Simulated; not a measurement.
# Two ways to exchange couplings in CoO

CoO in the tetragonal space group I4/mmm, with a = 3.016 Å and c = 4.214 Å. Both sets of couplings belong to the same antiferromagnetic state, computed with PBEsol+U (a plane-wave cutoff of 420 eV and 12 × 6 × 12 k-points for the magnetic cell of 4 atoms), with U = 3.5 eV on Co d. One comes from small turns of the moments, whose directions were held while everything else could respond; the other from the magnetic force theorem: the moments turn rigidly by small angles and nothing else responds. Energies follow E = −Σ J(ij) e(i)·e(j) with each pair counted twice, so J > 0 favours parallel moments.

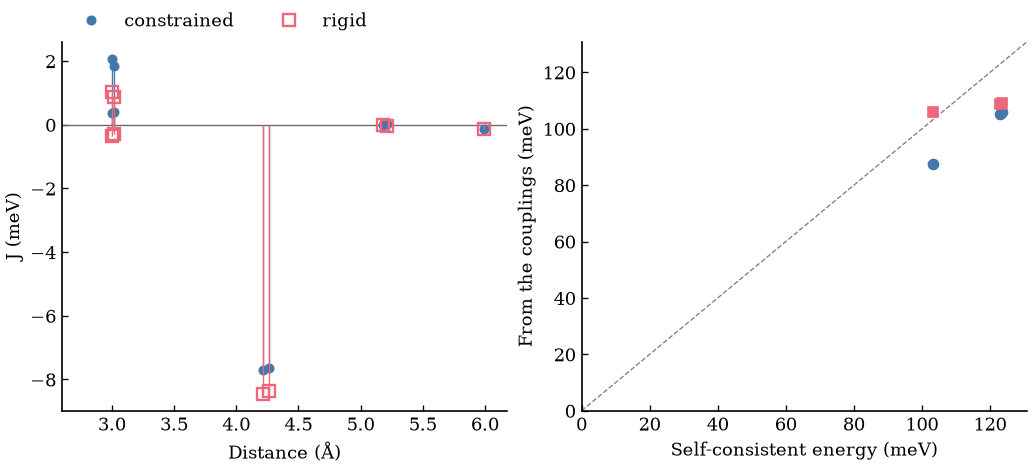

At 4.21 Å, where coupling is strongest, J is −7.71 meV with constrained and −8.46 meV with rigid moments. The second plot sets the energies of three other collinear orders, as the couplings predict them, against self-consistent runs (all per magnetic atom and from this state). The constrained set is off by 17.5 meV at most, the rigid one by 14.2 meV, and the rigid set is closer for every order, which can also be errors that cancel. Rigid moments are the cheaper approximation; they can miss the size of a coupling and at times its sign. This is the order of the calculation; it isn't set against experiment here.

Measured cost of the runs behind these results (PBEsol+U, spin-polarised, CoO, cutoff 420 eV), all on 4 threads of Arm Neoverse V2, shared host:

| run | atoms | k-mesh | runs | wall time |
| --- | --- | --- | --- | --- |
| SCF | 2 | 12×12×12 | 1 | 57 s |
| SCF | 4 | 6×12×12 | 1 | 13 s |
| SCF | 4 | 12×12×6 | 1 | 18 s |
| SCF, exchange couplings and bands, from a saved state | 4 | 12×6×12 | 2 | 42 s to 15 min each |

Each time is that of one step. Some steps read the files of earlier runs, which need not all be listed here.
